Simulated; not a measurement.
**Geometry relaxation of CuSiO₃ (part 1 of 3)**

- system: CuSiO₃ (Pmma, 10 atoms in the cell)
- method: DFT PBE+U+D3(BJ), scalar-relativistic, plane waves, PAW, Ueff = 4 eV on Cu d, spin-polarised

The structure derives from a Materials Project entry. Figures and captions count atoms from 1; the log counts them from 0 in places.

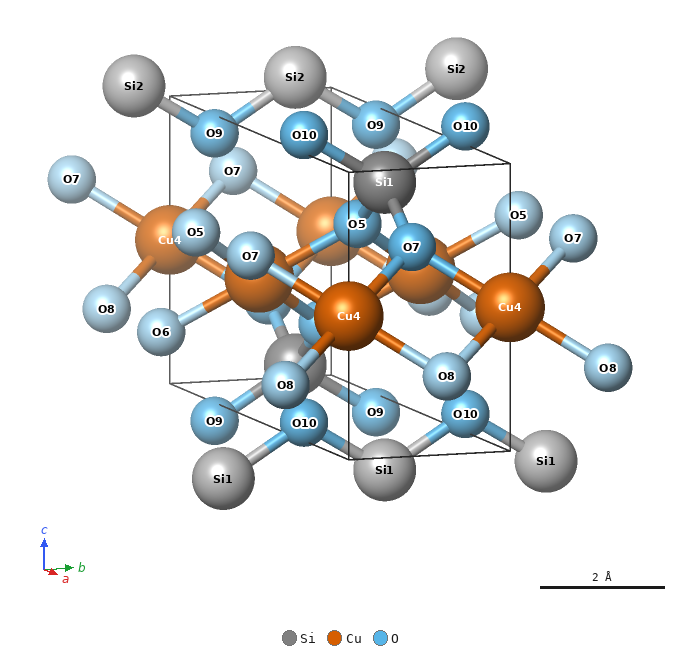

**Figure 1.** The structure as given in the input (ball-and-stick view of the cell of the calculation, seen slightly off an axis; neighbours outside the cell are drawn fainter; atoms are numbered from 1 in the order of the input). Near neighbours in the crystal (not all of them lie inside the picture): Si has 4 O at 1.58 to 1.62 Å; Cu has 4 O at 1.87 Å; O has 2 Cu at 1.87 Å and 1 Si at 1.58 Å; O has 2 Si at 1.62 Å.

### Input file
```yaml
crystal:
  lattice:
    - [8.662888473, 0.0, 0.0]
    - [0.0, 2.7707604975, 0.0]
    - [0.0, 0.0, 4.7082121753]
  atoms:
    - { symbol: Si, position: [0.75, 0.5, 0.8835742253] }
    - { symbol: Si, position: [0.25, 0.5, 0.1164257747] }
    - { symbol: Cu, position: [0.5, 0.0, 0.5], spin: 0.75 }
    - { symbol: Cu, position: [0.0, 0.0, 0.5], spin: 0.75 }
    - { symbol: O, position: [0.5975206919, 0.5, 0.6991341279] }
    - { symbol: O, position: [0.4024793081, 0.5, 0.3008658721] }
    - { symbol: O, position: [0.9024793081, 0.5, 0.6991341279] }
    - { symbol: O, position: [0.0975206919, 0.5, 0.3008658721] }
    - { symbol: O, position: [0.25, 0.0, 0.9368132296] }
    - { symbol: O, position: [0.75, 0.0, 0.0631867704] }
basis:
  ecutwfc: 420
  ecutrho_ratio: 4
kpoints:
  mp_grid: { grid: [2, 6, 4] }
hamiltonian:
  xc: pbe
  hubbard:
    sites:
      - { species: Cu, l: d, u_eff: 4.0, starting_ns: start.occupation_matrices }
    ns_hold: { iters: 6 }
  dispersion: d3bj
  pseudopotentials: { kind: paw, frozen_core: stored }
scf:
  occupations: { method: gaussian, width: 0.05 }
  lower_state_search: "off"
output:
  forces: true
  stress: true
  eigenvalues: true
  populations: true
magnetization:
  spin_polarized: true
relax:
  f_tol: 0.04
  max_steps: 40
  cell: { stress_tol: 0.4, fix: [volume] }
```

Machine: 4 threads of Intel Xeon @ 2.90GHz (Ice Lake), 12 GiB of memory available, shared host.

Run as:
```bash
dft run input.yaml --threads 4 --pin off --max-ram 10240MiB --backend cpu --events-out ev --progress --plain --runs-dir out
```

### Log
```
Si: projections on atomic orbitals take those of the free atom [Ne] 3s2 3p2, of charge +0.00 (hamiltonian.pseudopotentials.projection_atoms); the dataset's partial waves leave at most 6.1e-8 of an orbital's norm unspanned inside its sphere
Cu: projections on atomic orbitals take those of the free atom [Ne] 3s2 3p6 3d10 4s1, of charge +0.00 (hamiltonian.pseudopotentials.projection_atoms); the dataset's partial waves leave at most 2.0e-6 of an orbital's norm unspanned inside its sphere
O: projections on atomic orbitals take those of the free atom [He] 2s2 2p4, of charge +0.00 (hamiltonian.pseudopotentials.projection_atoms); the dataset's partial waves leave at most 1.9e-8 of an orbital's norm unspanned inside its sphere
hamiltonian.hubbard.sites[].starting_ns: atoms 2, 3 take their starting occupation matrices from start.occupation_matrices, whose run converged (SHA-256 )
Engine: dft, x86_64-unknown-linux-gnu
Pseudopotentials: kind: paw
Pseudopotential: Si, paw, valence charge 4, recommended cutoff 420 eV (normal), Si.paw
Pseudopotential: Cu, paw, valence charge 19, recommended cutoff 420 eV (normal), Cu.paw
Pseudopotential: O, paw, valence charge 6, recommended cutoff 420 eV (normal), O.paw
Functional definition: PBE
  parameter kappa = 0.804
  parameter beta = 0.06672455060314922
  exchange = pbe_x(kappa = kappa, mu = beta*pi^2/3)
  correlation = pbe_c(beta = beta)
Crystal: 10 atoms, lattice volume = 113.010 Å³
Basis set: ecut = 420 eV, 2211 PW (Γ), exchange–correlation on 120×40×64 points (8 copies of the dense FFT grid, shifted against one another)
Bands: 52, of which v1, the nominal top of the filled ones, is band 41 counted from 1 (40 counted from 0)
Symmetry: 8 space group operations
Space group: Pmma (ITA 51), of the structure as read, at distance tolerance 4.8e-5 Å
Magnetic group: BNS 51.289 (UNI 387), of the structure as read, at distance tolerance 4.8e-5 Å
k-points: 24 of 48
Non-local potential: Si, projectors of the file, l = 0: 2, l = 1: 2, l = 2: 2
Non-local potential: Cu, projectors of the file, l = 0: 3, l = 1: 2, l = 2: 3, l = 3: 1
Non-local potential: O, projectors of the file, l = 0: 2, l = 1: 2, l = 2: 1
PAW form: soft (Blöchl's): semilocal exchange-correlation on the pseudo side does not see the compensation charge
PAW one-centre angular grid: Si, 110 points (default); XC on 64 Gauss nodes
PAW one-centre angular grid: Cu, 590 points (default); XC on 64 Gauss nodes
PAW one-centre angular grid: O, 110 points (default); XC on 64 Gauss nodes
Initial density: superposition of atomic densities (chi_scale 0.1, normalization cell, long waves kept (reshape's long-wave potential 0.16 eV rms))
Starting moments: Σ|m| = 1.5 μB on 2 of 10 sites
Initial wavefunctions: pseudopotential atomic-orbital guess
Functional: x = pbe(κ = 0.804, μ = 0.2195149727645171), c = pbe(β = 0.06672455060314922)
SCF iter   1: F=—  HF=-17932.336620 eV  |F-HF|=—  |Δ(HF+E_count)|=         —  Δρ=5.67e-2 (↑5.62e-2 ↓5.67e-2)  dr2=1.15e1  dr2_m=4.23e-1  M=2.000 μB ∫|m|=2.043 μB  β_m=0.30  ethr=3.10e-3  ⟨swp⟩=6.2  Hψ=10400  notcnv=0  defer=8
preconditioner: auto → Resta (q_TF=auto, 2.586 Å⁻¹)  ε∞=4.2  [insulator: Δε(μ)=0.203 eV  Ē_g=15.889 eV  σ=0.050 eV  W_gap=1.00  n_scr=26 (ndim 8)  ℏωp=28.4 eV  f_vac=0.027  D(μ)=0.02/eV (n_scr^D=0)  ε∞_Penn≈4.2]
spin=Collinear: Resta preconditioning applied to the charge; magnetization (m = ρ↑ − ρ↓) channel mixes plain (no charge-response kernel on spin).
SCF iter   2: F=—  HF=-17930.164014 eV  |F-HF|=—  |Δ(HF+E_count)|=    2.17e0  Δρ=3.40e-2 (↑3.05e-2 ↓3.40e-2)  dr2=3.40e0  dr2_m=2.11e-1  M=2.000 μB ∫|m|=2.065 μB  β_m=1.00  ethr=3.10e-3  ⟨swp⟩=2.7  Hψ=4597  notcnv=0  defer=203
SCF iter   3: F=—  HF=-17929.673031 eV  |F-HF|=—  |Δ(HF+E_count)|=   4.91e-1  Δρ=1.59e-2 (↑1.51e-2 ↓1.59e-2)  dr2=6.31e-1  dr2_m=1.85e-3  M=2.000 μB ∫|m|=2.121 μB  β_m=1.00  ethr=3.10e-3  ⟨swp⟩=2.5  Hψ=4395  notcnv=0  defer=223
SCF iter   4: F=—  HF=-17929.801458 eV  |F-HF|=—  |Δ(HF+E_count)|=   1.28e-1  Δρ=1.10e-2 (↑9.48e-3 ↓1.10e-2)  dr2=2.15e-1  dr2_m=3.48e-3  M=2.000 μB ∫|m|=2.136 μB  β_m=1.00  ethr=7.70e-4  ⟨swp⟩=3.0  Hψ=3746  notcnv=0  defer=219
SCF iter   5: F=—  HF=-17929.912589 eV  |F-HF|=—  |Δ(HF+E_count)|=   1.11e-1  Δρ=4.64e-3 (↑2.50e-3 ↓4.64e-3)  dr2=3.73e-2  dr2_m=2.06e-3  M=2.000 μB ∫|m|=2.138 μB  β_m=1.00  ethr=2.62e-4  ⟨swp⟩=2.6  Hψ=4404  notcnv=0  defer=216
SCF iter   6: F=—  HF=-17929.932768 eV  |F-HF|=—  |Δ(HF+E_count)|=   2.02e-2  Δρ=2.15e-3 (↑2.15e-3 ↓2.15e-3)  dr2=1.45e-2  dr2_m=2.01e-6  M=2.000 μB ∫|m|=2.136 μB  β_m=1.00  ethr=4.54e-5  ⟨swp⟩=1.9  Hψ=2519  notcnv=0  defer=216
SCF iter   7: F=—  HF=-17929.948547 eV  |F-HF|=—  |Δ(HF+E_count)|=   1.58e-2  Δρ=2.18e-3 (↑9.40e-4 ↓2.18e-3)  dr2=6.39e-3  dr2_m=4.68e-4  M=2.000 μB ∫|m|=2.134 μB  β_m=0.30  ethr=1.77e-5  ⟨swp⟩=2.0  Hψ=3892  notcnv=0  defer=216
Mixer restart at iter 7: flushing history
spin-set hold released at iteration 7 (site moments contracting): the magnetisation degrees of freedom join the quasi-Newton model from the next iteration; the mixer history was flushed
SCF iter   8: F=—  HF=-17929.956464 eV  |F-HF|=—  |Δ(HF+E_count)|=         —  Δρ=1.06e-3 (↑5.58e-4 ↓1.06e-3)  dr2=1.69e-3  dr2_m=9.52e-5  M=2.000 μB ∫|m|=2.134 μB  β_m=0.30  ethr=7.80e-6  ⟨swp⟩=1.5  Hψ=2592  notcnv=0  defer=216
SCF iter   9: F=—  HF=-17929.960490 eV  |F-HF|=—  |Δ(HF+E_count)|=   4.03e-3  Δρ=6.69e-4 (↑4.59e-4 ↓6.69e-4)  dr2=8.34e-4  dr2_m=2.65e-5  M=2.000 μB ∫|m|=2.134 μB  β_m=0.65  ethr=2.06e-6  ⟨swp⟩=1.0  Hψ=2280  notcnv=0  defer=216
SCF iter  10: F=—  HF=-17929.964567 eV  |F-HF|=—  |Δ(HF+E_count)|=   4.08e-3  Δρ=2.19e-4 (↑9.92e-5 ↓2.19e-4)  dr2=2.88e-5  dr2_m=1.87e-5  M=2.000 μB ∫|m|=2.134 μB  β_m=0.82  ethr=1.02e-6  ⟨swp⟩=2.0  Hψ=4295  notcnv=0  defer=216
SCF iter  11: F=—  HF=-17929.964613 eV  |F-HF|=—  |Δ(HF+E_count)|=   4.63e-5  Δρ=1.18e-4 (↑6.38e-5 ↓1.18e-4)  dr2=2.15e-5  dr2_m=3.25e-6  M=2.000 μB ∫|m|=2.134 μB  β_m=0.91  ethr=3.51e-8  ⟨swp⟩=2.0  Hψ=4126  notcnv=0  defer=216
SCF iter  12: F=—  HF=-17929.964611 eV  |F-HF|=—  |Δ(HF+E_count)|=   2.33e-6  Δρ=5.32e-5 (↑3.26e-5 ↓5.32e-5)  dr2=4.60e-6  dr2_m=4.26e-7  M=2.000 μB ∫|m|=2.134 μB  β_m=0.79  ethr=2.62e-8  ⟨swp⟩=2.0  Hψ=3771  notcnv=0  defer=216
SCF iter  13: F=—  HF=-17929.964611 eV  |F-HF|=—  |Δ(HF+E_count)|=   2.57e-7  Δρ=1.78e-5 (↑8.16e-6 ↓1.78e-5)  dr2=3.64e-7  dr2_m=5.97e-8  M=2.000 μB ∫|m|=2.134 μB  β_m=0.89  ethr=5.61e-9  ⟨swp⟩=2.0  Hψ=3600  notcnv=0  defer=216
SCF iter  14: F=—  HF=-17929.964611 eV  |F-HF|=—  |Δ(HF+E_count)|=   1.45e-7  Δρ=9.62e-6 (↑6.11e-6 ↓9.62e-6)  dr2=1.65e-7  dr2_m=7.83e-9  M=2.000 μB ∫|m|=2.134 μB  β_m=0.92  ethr=1.22e-10  ⟨swp⟩=11.9  Hψ=11157  notcnv=0
SCF iter  15: F=—  HF=-17929.964612 eV  |F-HF|=—  |Δ(HF+E_count)|=   2.98e-8  Δρ=9.70e-6 (↑4.65e-6 ↓9.70e-6)  dr2=1.30e-7  dr2_m=7.89e-9  M=2.000 μB ∫|m|=2.134 μB  β_m=0.73  ethr=1.22e-10  ⟨swp⟩=4.9  Hψ=9020  notcnv=0
SCF iter  16: F=-17929.964611 eV  HF=-17929.964611 eV  |F-HF|=3.13e-10  |Δ(HF+E_count)|=   2.38e-8  Δρ=1.09e-6 (↑5.93e-7 ↓1.09e-6)  dr2=1.36e-9  dr2_m=1.70e-10  M=2.000 μB ∫|m|=2.134 μB  ethr=1.22e-10  ⟨swp⟩=2.0  Hψ=7836  notcnv=0
SCF 1 converged in 16 iterations: F = -17929.964611 eV  dr2 = 1.36e-9
  greatest PAW one-centre occupation: 1.000 electrons in one spin orbital (limit 2), on the Cu atom at site 3 (counted from 0), in its partial waves of l = 0
relax step   1: F+E_penalty+E_count = -17929.96461149 eV  Δ(F+E_penalty+E_count) = +0.000e0 eV  max|allowed force component| = 1.607e0 eV/Å  Δτ_max = 0.0000 Å  P = +16.789 GPa  Ω = 113.010 Å³  fix = [volume]  reactions: volume +16.789 GPa  (16 SCF iters, dr2 threshold 1.00e-7 eV, accepted)
Basis set: ecut = 420 eV, 2219 PW (Γ), exchange–correlation on 120×40×64 points (8 copies of the dense FFT grid, shifted against one another)
Initial density: handed on by an earlier stage of this run
Starting moments: Σ|m| = 1.5 μB on 2 of 10 sites; this step starts from the density that it was given
Initial wavefunctions: those handed on with the density
iter 1 solved again at ethr=1.12e-4 eV; its pass at ethr=3.10e-3 eV (dr2=9.15e-2 eV) is discarded
```

Timing: the PBE+U+D3(BJ) fixed-volume relaxation behind this (10 atoms in its input) took 62 s (wall time) on 4 threads of Intel Xeon Platinum 8375C (Ice Lake). The machine was shared, so the time is rough. The program was a development build.
